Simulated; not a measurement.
# MoS2: single-point calculation

The run: single-point calculation of MoS2 (P6₃/mmc, 6 atoms in the cell). Method and program: DFT, PBE, plane waves, PAW, no spin polarisation.

The structure derives from a Materials Project entry. Figures and captions count atoms from 1; the log counts them from 0 in places.

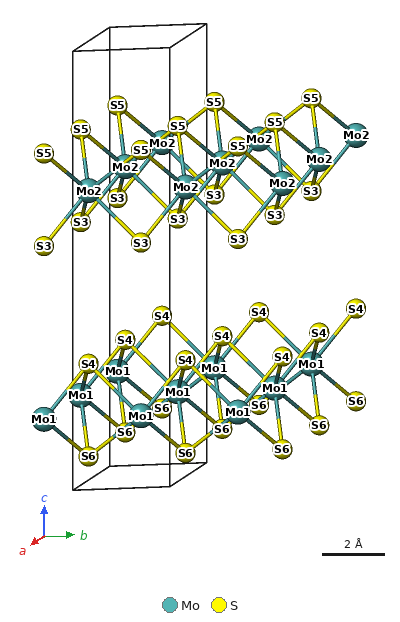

Figure 1. The structure (ball-and-stick view of the cell of the calculation, repeated 3 × 3 × 1, seen slightly off an axis; atoms are numbered from 1 in the order of the input).

The input:
```yaml
crystal:
  lattice:
    - [3.1850687473, 2.9e-09, 0.0]
    - [-1.5925343762, 2.7583504466, 0.0]
    - [0.0, 0.0, 14.8079792965]
  atoms:
    - { symbol: Mo, position: [0.6666666667, 0.3333333333, 0.25] }
    - { symbol: Mo, position: [0.3333333333, 0.6666666667, 0.75] }
    - { symbol: S, position: [0.6666666667, 0.3333333333, 0.6444802368] }
    - { symbol: S, position: [0.3333333333, 0.6666666667, 0.3555197632] }
    - { symbol: S, position: [0.6666666667, 0.3333333333, 0.8555197632] }
    - { symbol: S, position: [0.3333333333, 0.6666666667, 0.1444802368] }
basis:
  ecutwfc: "500 eV"
kpoints:
  mp_grid: { grid: [12, 12, 2] }
hamiltonian:
  xc: pbe
scf:
  occupations: { method: gaussian, width: 0.02 }
output:
  forces: true
  eigenvalues: true
  stress: true
```

Command:
```bash
dft run input.yaml --threads 4 --pin off --max-ram 8192MiB --backend cpu --events-out ev --progress --plain --runs-dir out
```

What the program printed:
```
Engine: dft, x86_64-unknown-linux-gnu
Pseudopotentials: kind: paw
Pseudopotential: Mo, paw, valence charge 14, recommended cutoff 420 eV (normal), Mo.paw
Pseudopotential: S, paw, valence charge 6, recommended cutoff 420 eV (normal), S.paw
Functional definition: PBE
  parameter kappa = 0.804
  parameter beta = 0.06672455060314922
  exchange = pbe_x(kappa = kappa, mu = beta*pi^2/3)
  correlation = pbe_c(beta = beta)
Crystal: 6 atoms, lattice volume = 130.096 Å³
Basis set: ecut = 500 eV, 3275 PW (Γ), exchange–correlation on 48×48×216 points (8 copies of the dense FFT grid, shifted against one another)
Bands: 32, of which v1, the nominal top of the filled ones, is band 26 counted from 1 (25 counted from 0)
Symmetry: 24 space group operations
Space group: P63/mmc (ITA 194), of the structure as read, at distance tolerance 5.1e-5 Å
k-points: 38 of 288
Non-local potential: Mo, projectors of the file, l = 0: 3, l = 1: 2, l = 2: 2, l = 3: 1
Non-local potential: S, projectors of the file, l = 0: 2, l = 1: 2, l = 2: 2
PAW form: soft (Blöchl's): semilocal exchange-correlation on the pseudo side does not see the compensation charge
PAW one-centre angular grid: Mo, 590 points (default); XC on 64 Gauss nodes
PAW one-centre angular grid: S, 110 points (default); XC on 64 Gauss nodes
Initial density: superposition of atomic densities (neutral atoms: chi_scale 0, normalization atom), corrected by the library's trained network
Initial wavefunctions: pseudopotential atomic-orbital guess
Functional: x = pbe(κ = 0.804, μ = 0.2195149727645171), c = pbe(β = 0.06672455060314922)
SCF iter   1: F=—  HF=-13525.630474 eV  |F-HF|=—  |Δ(HF+E_count)|=         —  Δρ=5.00e-3  dr2=1.35e-2  ethr=1.77e-3  ⟨swp⟩=8.4  Hψ=6149  notcnv=0
preconditioner: auto → Resta (q_TF=auto, 2.342 Å⁻¹)  ε∞=7.5  [insulator: Δε(μ)=1.429 eV  Ē_g=7.650 eV  σ=0.020 eV  W_gap=1.00  n_scr=28 (ndim 8)  ℏωp=19.5 eV  f_vac=0.185  D(μ)=0.00/eV (n_scr^D=0)  ε∞_Penn≈7.5]
SCF iter   2: F=—  HF=-13525.638737 eV  |F-HF|=—  |Δ(HF+E_count)|=   8.26e-3  Δρ=2.82e-3  dr2=3.14e-3  ethr=2.60e-5  ⟨swp⟩=2.9  Hψ=2516  notcnv=0  defer=64
SCF iter   3: F=—  HF=-13525.643551 eV  |F-HF|=—  |Δ(HF+E_count)|=   4.81e-3  Δρ=1.10e-3  dr2=1.70e-3  ethr=6.03e-6  ⟨swp⟩=2.0  Hψ=1848  notcnv=0  defer=64
SCF iter   4: F=—  HF=-13525.644074 eV  |F-HF|=—  |Δ(HF+E_count)|=   5.24e-4  Δρ=1.37e-4  dr2=4.59e-5  ethr=3.28e-6  ⟨swp⟩=2.0  Hψ=1630  notcnv=0  defer=64
SCF iter   5: F=—  HF=-13525.643994 eV  |F-HF|=—  |Δ(HF+E_count)|=   7.99e-5  Δρ=5.92e-5  dr2=1.50e-5  ethr=8.82e-8  ⟨swp⟩=2.0  Hψ=1836  notcnv=0  defer=64
SCF iter   6: F=—  HF=-13525.643995 eV  |F-HF|=—  |Δ(HF+E_count)|=   8.75e-7  Δρ=1.46e-5  dr2=5.96e-7  ethr=2.88e-8  ⟨swp⟩=2.0  Hψ=1556  notcnv=0  defer=64
SCF iter   7: F=-13525.643996 eV  HF=-13525.643996 eV  |F-HF|=4.83e-8  |Δ(HF+E_count)|=   5.82e-7  Δρ=5.04e-6  dr2=4.62e-8  ethr=1.92e-10  ⟨swp⟩=9.4  Hψ=5787  notcnv=0
SCF 1 converged in 7 iterations: F = -13525.643996 eV  dr2 = 4.62e-8
  greatest PAW one-centre occupation: 0.998 electrons in one spin orbital (limit 2), on the Mo atom at site 1 (counted from 0), in its partial waves of l = 0
```

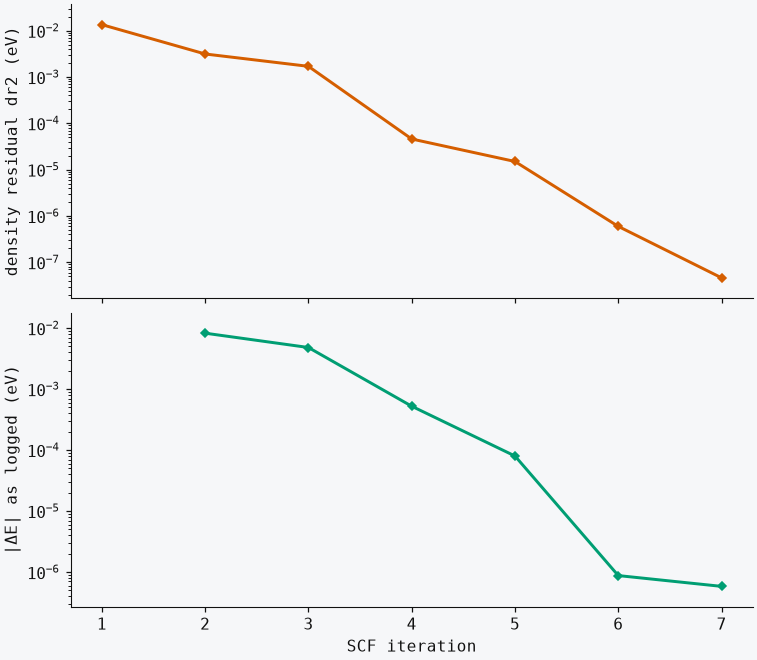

Figure 2. Convergence of the self-consistent field: density residual dr2 and size of the energy change against the SCF iteration. The residual falls at every step.

```
SCF converged after 7 iterations
Free energy (F): -13525.643996 eV
Harris-Foulkes:  -13525.643996 eV  (|F-HF|=4.83e-8)
Internal energy: -13525.643996 eV  (E = F + TS)
E sigma→0 (E₀):  -13525.643996 eV
Fermi energy:    8.314737 eV
--- Per-component energies (eV) ---
  E_band       = -459.287017
  E_kinetic    = 1309.804720
  E_local      = -5820.291237  (includes V_loc(G=0)·N_el)
  E_nonlocal   = 398.125737
  E_hartree    = 2384.166380
  E_xc         = -756.100399
  E_vxc        = -808.727687  (∫ρ·V_xc dr)
  E_paw        = -8802.942206  (= ΣΔE_a)
  E_vpaw       = -306.539236  (= ΣTr[D̂ρ^β])
  E_aug_tail   = 0.000018  (compensation charges beyond the density's cutoff)
  E_ewald      = -2238.407009
  E_smearing   = -0.000000  (= −TS)
  E_closure    = -0.000000  (closes the sum)
  Σ components = -13525.643996   (vs F -13525.643996, Δ=0.00e0)
--- Forces (eV/Å), atoms counted from 1 ---
  atom   1  Mo     0.00000000     0.00000000     0.00000000
  atom   2  Mo    -0.00000000    -0.00000000    -0.00000000
  atom   3  S     -0.00000000     0.00000000    -0.00113823
  atom   4  S      0.00000000    -0.00000000     0.00113823
  atom   5  S     -0.00000000     0.00000000     0.00113823
  atom   6  S      0.00000000    -0.00000000    -0.00113823
  max |Σ_I F_I| component: 9.25e-18 eV/Å
--- Stress (GPa, compression-positive) ---
       -0.002436       0.000000       0.000000
       -0.000000      -0.002436       0.000000
        0.000000       0.000000       0.008040
  P = ⅓ Tr σ = 0.0011 GPa (0.011 kbar)
--- Band table (eV; the first three rows and the last of 38) ---
  k-point 0: bands = ["-53.4919", "-53.4919", "-27.6254", "-27.6254", "-27.4211", "-27.4211", "-27.4211", "-27.4211", "-6.7035", "-6.6835", "-5.4072", "-5.3707", "1.7056", "1.8742", "4.7743", "4.7743", "4.7748", "4.7748", "5.3366", "5.8773", "5.8773", "5.8794", "5.8794", "5.9207", "7.1978", "7.5921", "10.1355", "10.1355", "10.1373", "10.1373", "10.3792", "10.3792"]
  k-point 1: bands = ["-53.4919", "-53.4919", "-27.6254", "-27.6254", "-27.4211", "-27.4211", "-27.4211", "-27.4211", "-6.6936", "-6.6936", "-5.3888", "-5.3888", "1.7869", "1.7869", "4.7746", "4.7746", "4.7746", "4.7746", "5.6003", "5.6003", "5.8783", "5.8783", "5.8783", "5.8783", "7.4268", "7.4268", "10.1364", "10.1364", "10.1364", "10.1364", "10.3844", "10.3844"]
  k-point 2: bands = ["-53.4895", "-53.4895", "-27.6205", "-27.6205", "-27.4464", "-27.4464", "-27.4269", "-27.4269", "-6.6015", "-6.5817", "-5.3647", "-5.3294", "1.8224", "1.9903", "4.5467", "4.5478", "4.8807", "4.8816", "4.9705", "5.2534", "5.7148", "5.7173", "6.1011", "6.3736", "7.1734", "7.5030", "9.9920", "10.0207", "10.0700", "10.1662", "10.2628", "10.2756"]
  k-point 37: bands = ["-53.4503", "-53.4503", "-27.6983", "-27.6983", "-27.6558", "-27.6558", "-27.5419", "-27.5419", "-4.5719", "-4.5719", "-4.4909", "-4.4909", "2.0002", "2.0002", "2.8141", "2.8141", "3.3324", "3.3324", "3.8374", "3.8374", "4.5245", "4.5245", "5.2410", "5.2410", "7.3638", "7.3638", "9.0380", "9.0380", "10.4406", "10.4406", "10.9059", "10.9059"]
```

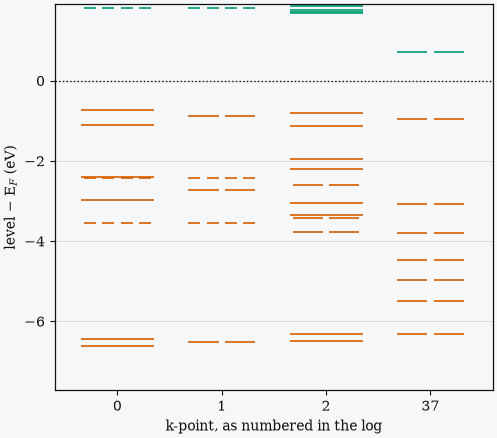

Figure 3. Kohn–Sham levels near the Fermi level (dotted) at the few k-points that the log prints; levels within 0.02 eV of each other stand side by side. Among these points the highest filled and lowest empty levels are 1.45 eV apart, which is the gap on the mesh.

Summary:

- outcome: converged
- space group (tolerance 0.01 Å): P6₃/mmc (194)
- electrons treated: 52
- free energy: −13525.6440 eV
- Fermi energy: 8.315 eV
- gap on the k-point mesh: 1.45 eV
- pressure: 0.00 GPa
- largest force (length of the vector): 0.001 eV/Å
- hardware: 4 threads of Intel Xeon @ 2.90GHz (Ice Lake), 192 GiB of memory available, shared host
- wall time: 2.5 s (CPU time 9.1 s)
- peak memory: 0.58 GiB

Notes:

Settings chosen away from the usual ones: basis.ecutwfc set to 500 eV (from 420).
